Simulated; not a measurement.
# H2Cl (doublet): PBE, r2SCAN, PBE0, B3LYP over a scan of the distance Cl1–H2 along a hydrogen transfer, cc-pVDZ

How well do these functionals follow the top wave-function level for H2Cl (doublet) over a scan of the distance Cl1–H2 along a hydrogen transfer?

Method: cc-pVDZ, all electrons in the functionals; program: unnamed code, Gaussian basis.

The runs, in order: PBE, r2SCAN, PBE0, B3LYP, at 1.189 Å; 1.279 Å; 1.320 Å; 1.362 Å; 1.403 Å; 1.445 Å; 1.486 Å; 1.528 Å; 1.569 Å.

## (1) What is computed

The geometry derives from fragments relaxed apart (PBE0/def2-TZVP) and kept rigid, so it is no stationary point. A hydrogen atom is moved between rigid fragments.

3 atoms, charge 0, spin multiplicity 2.

Atoms are counted from 1 here; the program's logs count them from 0.

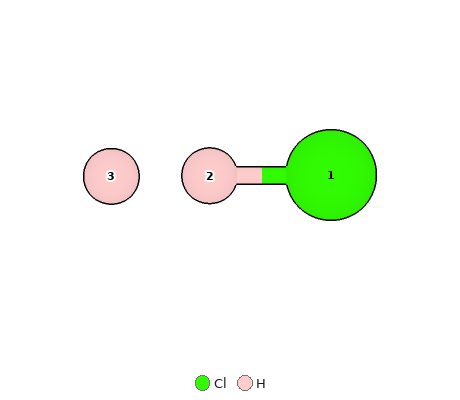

The structure; chlorine green, hydrogen pink; atoms are numbered from 1 in the order of the file.

Geometry (Å):

```xyz
3
charge 0, multiplicity 2
Cl    0.0000    0.0000   -1.1976
H     0.0000    0.0000    0.0812
H     0.0000    0.0000    1.1164
```

No dispersion term is added. B3LYP takes the VWN-RPA correlation.

The geometry shown and the zero of energy belong to the point 1.279 Å. The yardstick, FCI, and other wave-function levels (R restricted, U unrestricted, valence and pair active spaces) come from earlier runs.

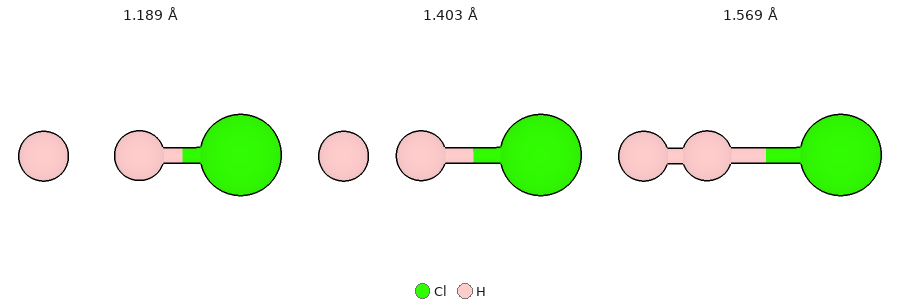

Three points of the scan; sticks are drawn by distance.

## (2) PBE, 1.189 Å

in.yaml reads:

```yaml
crystal:
  periodic: [false, false, false]
  atoms:
    - {symbol: Cl, position_ang: [0.000000, 0.000000, -1.167667]}
    - {symbol: H, position_ang: [0.000000, 0.000000, 0.021333]}
    - {symbol: H, position_ang: [0.000000, 0.000000, 1.146333]}
basis:
  gaussian: {orbitals: cc-pVDZ}
magnetization: {spin_polarized: true, initial_magnetization: 1}
hamiltonian: {xc: {name: PBE}}
output: {orbitals: {seedname: orbitals}}
```

Started as:

```sh
$ dft run in.yaml --threads 1 --pin off --events-out ev --progress --plain --max-ram 3968MiB --backend cpu
```

The program printed (excerpt; [...] marks lines left out):

```text
Functional definition: PBE
  name "PBE"
  cite "Perdew, Burke & Ernzerhof, Phys. Rev. Lett. 77, 3865 (1996) doi:10.1103/PhysRevLett.77.3865"
  parent pbe
[...]
282 factors; integrals over basis functions are off by at most 9.8e-4 eV
[...]
mean field -12546.94967319 eV, -461.0918958617 hartree, gradient 5.7e-6 eV, S^2 0.751674; 0 other end points of the search recorded, 0 dependent functions left out
reference -12546.94969569 eV, -461.0918966886 hartree; 10, 9 occupied and 18, 19 virtual orbitals, 282 factors
Total energy: -12546.94969569 eV, -461.0918966886 hartree
```

Wall time 0.37 s (1 thread of AMD EPYC 7R13, shared host).

From the report: ⟨S²⟩ of the determinant 0.752 (pure doublet: 0.75).

## (3) PBE, 1.279 Å

in.yaml reads:

```yaml
crystal:
  periodic: [false, false, false]
  atoms:
    - {symbol: Cl, position_ang: [0.000000, 0.000000, -1.197600]}
    - {symbol: H, position_ang: [0.000000, 0.000000, 0.081200]}
    - {symbol: H, position_ang: [0.000000, 0.000000, 1.116400]}
basis:
  gaussian: {orbitals: cc-pVDZ}
magnetization: {spin_polarized: true, initial_magnetization: 1}
hamiltonian: {xc: {name: PBE}}
output: {orbitals: {seedname: orbitals}}
```

The command is unchanged.

The program printed (excerpt; [...] marks lines left out):

```text
Functional definition: PBE
  name "PBE"
  cite "Perdew, Burke & Ernzerhof, Phys. Rev. Lett. 77, 3865 (1996) doi:10.1103/PhysRevLett.77.3865"
  parent pbe
[...]
282 factors; integrals over basis functions are off by at most 1.1e-3 eV
[...]
mean field -12547.30574580 eV, -461.1049812887 hartree, gradient 9.2e-6 eV, S^2 0.752617; 0 other end points of the search recorded, 0 dependent functions left out
reference -12547.30576746 eV, -461.1049820850 hartree; 10, 9 occupied and 18, 19 virtual orbitals, 282 factors
Total energy: -12547.30576746 eV, -461.1049820850 hartree
```

It took 0.4 s on 1 thread of AMD EPYC 7R13, shared host.

From the report: ⟨S²⟩ of the determinant 0.753 (pure doublet: 0.75).

## (4) PBE, 1.320 Å

in.yaml reads:

```yaml
crystal:
  periodic: [false, false, false]
  atoms:
    - {symbol: Cl, position_ang: [0.000000, 0.000000, -1.211333]}
    - {symbol: H, position_ang: [0.000000, 0.000000, 0.108667]}
    - {symbol: H, position_ang: [0.000000, 0.000000, 1.102667]}
basis:
  gaussian: {orbitals: cc-pVDZ}
magnetization: {spin_polarized: true, initial_magnetization: 1}
hamiltonian: {xc: {name: PBE}}
output: {orbitals: {seedname: orbitals}}
```

The command is unchanged.

The program printed (excerpt; [...] marks lines left out):

```text
Functional definition: PBE
  name "PBE"
  cite "Perdew, Burke & Ernzerhof, Phys. Rev. Lett. 77, 3865 (1996) doi:10.1103/PhysRevLett.77.3865"
  parent pbe
[...]
282 factors; integrals over basis functions are off by at most 1.2e-3 eV
[...]
mean field -12547.39364812 eV, -461.1082116394 hartree, gradient 2.6e-5 eV, S^2 0.753057; 0 other end points of the search recorded, 0 dependent functions left out
reference -12547.39366932 eV, -461.1082124186 hartree; 10, 9 occupied and 18, 19 virtual orbitals, 282 factors
Total energy: -12547.39366932 eV, -461.1082124186 hartree
```

It took 0.34 s on 1 thread of AMD EPYC 7R13, shared host.

From the report: ⟨S²⟩ of the determinant 0.753 (pure doublet: 0.75).

From 1.279 Å: -0.088 eV.

## (5) PBE, 1.362 Å

in.yaml reads:

```yaml
crystal:
  periodic: [false, false, false]
  atoms:
    - {symbol: Cl, position_ang: [0.000000, 0.000000, -1.225333]}
    - {symbol: H, position_ang: [0.000000, 0.000000, 0.136667]}
    - {symbol: H, position_ang: [0.000000, 0.000000, 1.088667]}
basis:
  gaussian: {orbitals: cc-pVDZ}
magnetization: {spin_polarized: true, initial_magnetization: 1}
hamiltonian: {xc: {name: PBE}}
output: {orbitals: {seedname: orbitals}}
```

Launched as before.

The program printed (excerpt; [...] marks lines left out):

```text
Functional definition: PBE
  name "PBE"
  cite "Perdew, Burke & Ernzerhof, Phys. Rev. Lett. 77, 3865 (1996) doi:10.1103/PhysRevLett.77.3865"
  parent pbe
[...]
280 factors; integrals over basis functions are off by at most 1.4e-3 eV
[...]
mean field -12547.45243298 eV, -461.1103719432 hartree, gradient 3.7e-5 eV, S^2 0.753423; 0 other end points of the search recorded, 0 dependent functions left out
reference -12547.45245366 eV, -461.1103727033 hartree; 10, 9 occupied and 18, 19 virtual orbitals, 280 factors
Total energy: -12547.45245366 eV, -461.1103727033 hartree
```

Wall time 0.33 s (1 thread of AMD EPYC 7R13, shared host).

From the report: ⟨S²⟩ of the determinant 0.753 (pure doublet: 0.75).

From 1.279 Å: -0.147 eV.

## (6) PBE, 1.403 Å

in.yaml reads:

```yaml
crystal:
  periodic: [false, false, false]
  atoms:
    - {symbol: Cl, position_ang: [0.000000, 0.000000, -1.239000]}
    - {symbol: H, position_ang: [0.000000, 0.000000, 0.164000]}
    - {symbol: H, position_ang: [0.000000, 0.000000, 1.075000]}
basis:
  gaussian: {orbitals: cc-pVDZ}
magnetization: {spin_polarized: true, initial_magnetization: 1}
hamiltonian: {xc: {name: PBE}}
output: {orbitals: {seedname: orbitals}}
```

The command is unchanged.

The program printed (excerpt; [...] marks lines left out):

```text
Functional definition: PBE
  name "PBE"
  cite "Perdew, Burke & Ernzerhof, Phys. Rev. Lett. 77, 3865 (1996) doi:10.1103/PhysRevLett.77.3865"
  parent pbe
[...]
280 factors; integrals over basis functions are off by at most 1.5e-3 eV
[...]
mean field -12547.48709374 eV, -461.1116457027 hartree, gradient 3.7e-5 eV, S^2 0.753640; 3 other end points of the search recorded, 0 dependent functions left out
reference -12547.48711390 eV, -461.1116464436 hartree; 10, 9 occupied and 18, 19 virtual orbitals, 280 factors
Total energy: -12547.48711390 eV, -461.1116464436 hartree
```

It took 0.54 s on 1 thread of AMD EPYC 7R13, shared host.

From the report: ⟨S²⟩ of the determinant 0.754 (pure doublet: 0.75).

From 1.279 Å: -0.181 eV.

## (7) PBE, 1.445 Å

in.yaml reads:

```yaml
crystal:
  periodic: [false, false, false]
  atoms:
    - {symbol: Cl, position_ang: [0.000000, 0.000000, -1.253000]}
    - {symbol: H, position_ang: [0.000000, 0.000000, 0.192000]}
    - {symbol: H, position_ang: [0.000000, 0.000000, 1.061000]}
basis:
  gaussian: {orbitals: cc-pVDZ}
magnetization: {spin_polarized: true, initial_magnetization: 1}
hamiltonian: {xc: {name: PBE}}
output: {orbitals: {seedname: orbitals}}
```

Same command.

The program printed (excerpt; [...] marks lines left out):

```text
Functional definition: PBE
  name "PBE"
  cite "Perdew, Burke & Ernzerhof, Phys. Rev. Lett. 77, 3865 (1996) doi:10.1103/PhysRevLett.77.3865"
  parent pbe
[...]
280 factors; integrals over basis functions are off by at most 1.3e-3 eV
[...]
mean field -12547.50239579 eV, -461.1122080426 hartree, gradient 3.8e-5 eV, S^2 0.753679; 0 other end points of the search recorded, 0 dependent functions left out
reference -12547.50241543 eV, -461.1122087645 hartree; 10, 9 occupied and 18, 19 virtual orbitals, 280 factors
Total energy: -12547.50241543 eV, -461.1122087645 hartree
```

Run time: 0.36 s. Hardware: 1 thread of AMD EPYC 7R13, shared host.

From the report: ⟨S²⟩ of the determinant 0.754 (pure doublet: 0.75).

From 1.279 Å: -0.197 eV.

## (8) PBE, 1.486 Å

in.yaml reads:

```yaml
crystal:
  periodic: [false, false, false]
  atoms:
    - {symbol: Cl, position_ang: [0.000000, 0.000000, -1.266667]}
    - {symbol: H, position_ang: [0.000000, 0.000000, 0.219333]}
    - {symbol: H, position_ang: [0.000000, 0.000000, 1.047333]}
basis:
  gaussian: {orbitals: cc-pVDZ}
magnetization: {spin_polarized: true, initial_magnetization: 1}
hamiltonian: {xc: {name: PBE}}
output: {orbitals: {seedname: orbitals}}
```

Launched as before.

The program printed (excerpt; [...] marks lines left out):

```text
Functional definition: PBE
  name "PBE"
  cite "Perdew, Burke & Ernzerhof, Phys. Rev. Lett. 77, 3865 (1996) doi:10.1103/PhysRevLett.77.3865"
  parent pbe
[...]
280 factors; integrals over basis functions are off by at most 1.1e-3 eV
[...]
mean field -12547.49612981 eV, -461.1119777720 hartree, gradient 4.6e-5 eV, S^2 0.753543; 0 other end points of the search recorded, 0 dependent functions left out
reference -12547.49614900 eV, -461.1119784774 hartree; 10, 9 occupied and 18, 19 virtual orbitals, 280 factors
Total energy: -12547.49614900 eV, -461.1119784774 hartree
```

Wall time 0.33 s (1 thread of AMD EPYC 7R13, shared host).

From the report: ⟨S²⟩ of the determinant 0.754 (pure doublet: 0.75).

From 1.279 Å: -0.190 eV.

## (9) PBE, 1.528 Å

in.yaml reads:

```yaml
crystal:
  periodic: [false, false, false]
  atoms:
    - {symbol: Cl, position_ang: [0.000000, 0.000000, -1.280667]}
    - {symbol: H, position_ang: [0.000000, 0.000000, 0.247333]}
    - {symbol: H, position_ang: [0.000000, 0.000000, 1.033333]}
basis:
  gaussian: {orbitals: cc-pVDZ}
magnetization: {spin_polarized: true, initial_magnetization: 1}
hamiltonian: {xc: {name: PBE}}
output: {orbitals: {seedname: orbitals}}
```

Launched as before.

The program printed (excerpt; [...] marks lines left out):

```text
Functional definition: PBE
  name "PBE"
  cite "Perdew, Burke & Ernzerhof, Phys. Rev. Lett. 77, 3865 (1996) doi:10.1103/PhysRevLett.77.3865"
  parent pbe
[...]
280 factors; integrals over basis functions are off by at most 1.1e-3 eV
[...]
mean field -12547.46177242 eV, -461.1107151613 hartree, gradient 5.3e-5 eV, S^2 0.753269; 0 other end points of the search recorded, 0 dependent functions left out
reference -12547.46179125 eV, -461.1107158532 hartree; 10, 9 occupied and 18, 19 virtual orbitals, 280 factors
Total energy: -12547.46179125 eV, -461.1107158532 hartree
```

Run time: 0.36 s. Hardware: 1 thread of AMD EPYC 7R13, shared host.

From the report: ⟨S²⟩ of the determinant 0.753 (pure doublet: 0.75).

From 1.279 Å: -0.156 eV.

## (10) PBE, 1.569 Å

in.yaml reads:

```yaml
crystal:
  periodic: [false, false, false]
  atoms:
    - {symbol: Cl, position_ang: [0.000000, 0.000000, -1.294333]}
    - {symbol: H, position_ang: [0.000000, 0.000000, 0.274667]}
    - {symbol: H, position_ang: [0.000000, 0.000000, 1.019667]}
basis:
  gaussian: {orbitals: cc-pVDZ}
magnetization: {spin_polarized: true, initial_magnetization: 1}
hamiltonian: {xc: {name: PBE}}
output: {orbitals: {seedname: orbitals}}
```

The command is unchanged.

The program printed (excerpt; [...] marks lines left out):

```text
Functional definition: PBE
  name "PBE"
  cite "Perdew, Burke & Ernzerhof, Phys. Rev. Lett. 77, 3865 (1996) doi:10.1103/PhysRevLett.77.3865"
  parent pbe
[...]
280 factors; integrals over basis functions are off by at most 1.2e-3 eV
[...]
mean field -12547.39032023 eV, -461.1080893418 hartree, gradient 6.0e-5 eV, S^2 0.752933; 2 other end points of the search recorded, 0 dependent functions left out
reference -12547.39033883 eV, -461.1080900252 hartree; 10, 9 occupied and 18, 19 virtual orbitals, 280 factors
Total energy: -12547.39033883 eV, -461.1080900252 hartree
```

It took 0.36 s on 1 thread of AMD EPYC 7R13, shared host.

From the report: ⟨S²⟩ of the determinant 0.753 (pure doublet: 0.75).

From 1.279 Å: -0.085 eV.

## (11) r2SCAN, 1.189 Å

in.yaml reads:

```yaml
crystal:
  periodic: [false, false, false]
  atoms:
    - {symbol: Cl, position_ang: [0.000000, 0.000000, -1.167667]}
    - {symbol: H, position_ang: [0.000000, 0.000000, 0.021333]}
    - {symbol: H, position_ang: [0.000000, 0.000000, 1.146333]}
basis:
  gaussian: {orbitals: cc-pVDZ}
magnetization: {spin_polarized: true, initial_magnetization: 1}
hamiltonian: {xc: {name: r2SCAN}}
output: {forces: true}
```

Same command.

The program printed:

```text
Functional definition: r2SCAN
  name "r2SCAN"
  cite "Furness, Kaplan, Ning, Perdew & Sun, J. Phys. Chem. Lett. 11, 8208 (2020) doi:10.1021/acs.jpclett.0c02405"
  cite "Furness, Kaplan, Ning, Perdew & Sun, J. Phys. Chem. Lett. 11, 9248 (2020) doi:10.1021/acs.jpclett.0c03077"
  parent r2scan
  parameter k0 = 0.174
  parameter k1 = 0.065
  parameter a1 = 4.9479
  exchange = r2scan_x(k0 = k0, k1 = k1, a1 = a1)
  correlation = r2scan_c
282 factors; integrals over basis functions are off by at most 9.8e-4 eV
mean field evaluation 1: about -12551.0905 eV, gradient 6.9e0 eV
mean field evaluation 2: about -12551.2998 eV, gradient 5.1e0 eV
mean field evaluation 4: about -12551.4435 eV, gradient 3.1e-1 eV
mean field evaluation 8: about -12551.4425 eV, gradient 1.5e-3 eV
mean field -12551.44254583 eV, -461.2570058858 hartree, gradient 3.9e-5 eV, S^2 0.752432; 0 other end points of the search recorded, 0 dependent functions left out
the calculation of the forces begins
reference -12551.44255237 eV, -461.2570061263 hartree; 10, 9 occupied and 18, 19 virtual orbitals, 282 factors
Total energy: -12551.44255237 eV, -461.2570061263 hartree
Atom 0 at     0.000000     0.000000    -1.167667 Å, force     0.000000    -0.000000    -6.552034 eV/Å
Atom 1 at     0.000000     0.000000     0.021333 Å, force    -0.000000     0.000000     5.444721 eV/Å
Atom 2 at     0.000000     0.000000     1.146333 Å, force    -0.000000    -0.000000     1.107313 eV/Å
Dipole moment:     0.000000    -0.000000     0.275279 e Å
```

Wall time 0.76 s (1 thread of AMD EPYC 7R13, shared host).

From the report: ⟨S²⟩ of the determinant 0.752 (pure doublet: 0.75).

## (12) r2SCAN, 1.279 Å

in.yaml reads:

```yaml
crystal:
  periodic: [false, false, false]
  atoms:
    - {symbol: Cl, position_ang: [0.000000, 0.000000, -1.197600]}
    - {symbol: H, position_ang: [0.000000, 0.000000, 0.081200]}
    - {symbol: H, position_ang: [0.000000, 0.000000, 1.116400]}
basis:
  gaussian: {orbitals: cc-pVDZ}
magnetization: {spin_polarized: true, initial_magnetization: 1}
hamiltonian: {xc: {name: r2SCAN}}
```

Same command.

The program printed (excerpt; [...] marks lines left out):

```text
Functional definition: r2SCAN
  name "r2SCAN"
  cite "Furness, Kaplan, Ning, Perdew & Sun, J. Phys. Chem. Lett. 11, 8208 (2020) doi:10.1021/acs.jpclett.0c02405"
  cite "Furness, Kaplan, Ning, Perdew & Sun, J. Phys. Chem. Lett. 11, 9248 (2020) doi:10.1021/acs.jpclett.0c03077"
  parent r2scan
[...]
282 factors; integrals over basis functions are off by at most 1.1e-3 eV
[...]
mean field -12551.77276739 eV, -461.2691413043 hartree, gradient 4.2e-5 eV, S^2 0.754030; 0 other end points of the search recorded, 0 dependent functions left out
reference -12551.77277383 eV, -461.2691415412 hartree; 10, 9 occupied and 18, 19 virtual orbitals, 282 factors
Total energy: -12551.77277383 eV, -461.2691415412 hartree
```

Run time: 0.7 s. Hardware: 1 thread of AMD EPYC 7R13, shared host.

From the report: ⟨S²⟩ of the determinant 0.754 (pure doublet: 0.75).

## (13) r2SCAN, 1.320 Å

in.yaml reads:

```yaml
crystal:
  periodic: [false, false, false]
  atoms:
    - {symbol: Cl, position_ang: [0.000000, 0.000000, -1.211333]}
    - {symbol: H, position_ang: [0.000000, 0.000000, 0.108667]}
    - {symbol: H, position_ang: [0.000000, 0.000000, 1.102667]}
basis:
  gaussian: {orbitals: cc-pVDZ}
magnetization: {spin_polarized: true, initial_magnetization: 1}
hamiltonian: {xc: {name: r2SCAN}}
output: {forces: true}
```

Same command.

The program printed:

```text
Functional definition: r2SCAN
  name "r2SCAN"
  cite "Furness, Kaplan, Ning, Perdew & Sun, J. Phys. Chem. Lett. 11, 8208 (2020) doi:10.1021/acs.jpclett.0c02405"
  cite "Furness, Kaplan, Ning, Perdew & Sun, J. Phys. Chem. Lett. 11, 9248 (2020) doi:10.1021/acs.jpclett.0c03077"
  parent r2scan
  parameter k0 = 0.174
  parameter k1 = 0.065
  parameter a1 = 4.9479
  exchange = r2scan_x(k0 = k0, k1 = k1, a1 = a1)
  correlation = r2scan_c
282 factors; integrals over basis functions are off by at most 1.2e-3 eV
mean field evaluation 1: about -12551.5673 eV, gradient 5.7e0 eV
mean field evaluation 2: about -12551.7465 eV, gradient 4.1e0 eV
mean field evaluation 4: about -12551.8449 eV, gradient 4.5e-1 eV
mean field evaluation 8: about -12551.8467 eV, gradient 3.0e-3 eV
mean field -12551.84671419 eV, -461.2718587991 hartree, gradient 4.9e-5 eV, S^2 0.754904; 0 other end points of the search recorded, 0 dependent functions left out
the calculation of the forces begins
reference -12551.84672056 eV, -461.2718590334 hartree; 10, 9 occupied and 18, 19 virtual orbitals, 282 factors
Total energy: -12551.84672056 eV, -461.2718590334 hartree
Atom 0 at     0.000000     0.000000    -1.211333 Å, force    -0.000000    -0.000000    -2.356789 eV/Å
Atom 1 at     0.000000     0.000000     0.108667 Å, force    -0.000000     0.000000     1.386677 eV/Å
Atom 2 at     0.000000     0.000000     1.102667 Å, force     0.000000    -0.000000     0.970112 eV/Å
Dipole moment:    -0.000000    -0.000000     0.316683 e Å
```

It took 0.79 s on 1 thread of AMD EPYC 7R13, shared host.

From the report: ⟨S²⟩ of the determinant 0.755 (pure doublet: 0.75).

From 1.279 Å: -0.074 eV.

## (14) r2SCAN, 1.362 Å

in.yaml reads:

```yaml
crystal:
  periodic: [false, false, false]
  atoms:
    - {symbol: Cl, position_ang: [0.000000, 0.000000, -1.225333]}
    - {symbol: H, position_ang: [0.000000, 0.000000, 0.136667]}
    - {symbol: H, position_ang: [0.000000, 0.000000, 1.088667]}
basis:
  gaussian: {orbitals: cc-pVDZ}
magnetization: {spin_polarized: true, initial_magnetization: 1}
hamiltonian: {xc: {name: r2SCAN}}
```

Launched as before.

The program printed (excerpt; [...] marks lines left out):

```text
Functional definition: r2SCAN
  name "r2SCAN"
  cite "Furness, Kaplan, Ning, Perdew & Sun, J. Phys. Chem. Lett. 11, 8208 (2020) doi:10.1021/acs.jpclett.0c02405"
  cite "Furness, Kaplan, Ning, Perdew & Sun, J. Phys. Chem. Lett. 11, 9248 (2020) doi:10.1021/acs.jpclett.0c03077"
  parent r2scan
[...]
280 factors; integrals over basis functions are off by at most 1.4e-3 eV
[...]
mean field -12551.89122273 eV, -461.2734944578 hartree, gradient 2.7e-5 eV, S^2 0.755762; 0 other end points of the search recorded, 0 dependent functions left out
reference -12551.89122902 eV, -461.2734946889 hartree; 10, 9 occupied and 18, 19 virtual orbitals, 280 factors
Total energy: -12551.89122902 eV, -461.2734946889 hartree
```

Wall time 0.7 s (1 thread of AMD EPYC 7R13, shared host).

From the report: ⟨S²⟩ of the determinant 0.756 (pure doublet: 0.75).

From 1.279 Å: -0.118 eV.

## (15) r2SCAN, 1.403 Å

in.yaml reads:

```yaml
crystal:
  periodic: [false, false, false]
  atoms:
    - {symbol: Cl, position_ang: [0.000000, 0.000000, -1.239000]}
    - {symbol: H, position_ang: [0.000000, 0.000000, 0.164000]}
    - {symbol: H, position_ang: [0.000000, 0.000000, 1.075000]}
basis:
  gaussian: {orbitals: cc-pVDZ}
magnetization: {spin_polarized: true, initial_magnetization: 1}
hamiltonian: {xc: {name: r2SCAN}}
```

Same command.

The program printed (excerpt; [...] marks lines left out):

```text
Functional definition: r2SCAN
  name "r2SCAN"
  cite "Furness, Kaplan, Ning, Perdew & Sun, J. Phys. Chem. Lett. 11, 8208 (2020) doi:10.1021/acs.jpclett.0c02405"
  cite "Furness, Kaplan, Ning, Perdew & Sun, J. Phys. Chem. Lett. 11, 9248 (2020) doi:10.1021/acs.jpclett.0c03077"
  parent r2scan
[...]
280 factors; integrals over basis functions are off by at most 1.5e-3 eV
[...]
mean field -12551.91354130 eV, -461.2743146502 hartree, gradient 2.3e-5 eV, S^2 0.756428; 0 other end points of the search recorded, 0 dependent functions left out
reference -12551.91354749 eV, -461.2743148776 hartree; 10, 9 occupied and 18, 19 virtual orbitals, 280 factors
Total energy: -12551.91354749 eV, -461.2743148776 hartree
```

Wall time 0.69 s (1 thread of AMD EPYC 7R13, shared host).

From the report: ⟨S²⟩ of the determinant 0.756 (pure doublet: 0.75).

From 1.279 Å: -0.141 eV.

## (16) r2SCAN, 1.445 Å

in.yaml reads:

```yaml
crystal:
  periodic: [false, false, false]
  atoms:
    - {symbol: Cl, position_ang: [0.000000, 0.000000, -1.253000]}
    - {symbol: H, position_ang: [0.000000, 0.000000, 0.192000]}
    - {symbol: H, position_ang: [0.000000, 0.000000, 1.061000]}
basis:
  gaussian: {orbitals: cc-pVDZ}
magnetization: {spin_polarized: true, initial_magnetization: 1}
hamiltonian: {xc: {name: r2SCAN}}
```

Same command.

The program printed (excerpt; [...] marks lines left out):

```text
Functional definition: r2SCAN
  name "r2SCAN"
  cite "Furness, Kaplan, Ning, Perdew & Sun, J. Phys. Chem. Lett. 11, 8208 (2020) doi:10.1021/acs.jpclett.0c02405"
  cite "Furness, Kaplan, Ning, Perdew & Sun, J. Phys. Chem. Lett. 11, 9248 (2020) doi:10.1021/acs.jpclett.0c03077"
  parent r2scan
[...]
280 factors; integrals over basis functions are off by at most 1.3e-3 eV
[...]
mean field -12551.91976241 eV, -461.2745432718 hartree, gradient 5.7e-5 eV, S^2 0.756801; 0 other end points of the search recorded, 0 dependent functions left out
reference -12551.91976850 eV, -461.2745434955 hartree; 10, 9 occupied and 18, 19 virtual orbitals, 280 factors
Total energy: -12551.91976850 eV, -461.2745434955 hartree
```

Run time: 0.67 s. Hardware: 1 thread of AMD EPYC 7R13, shared host.

From the report: ⟨S²⟩ of the determinant 0.757 (pure doublet: 0.75).

From 1.279 Å: -0.147 eV.

[end of part 1 of 3]
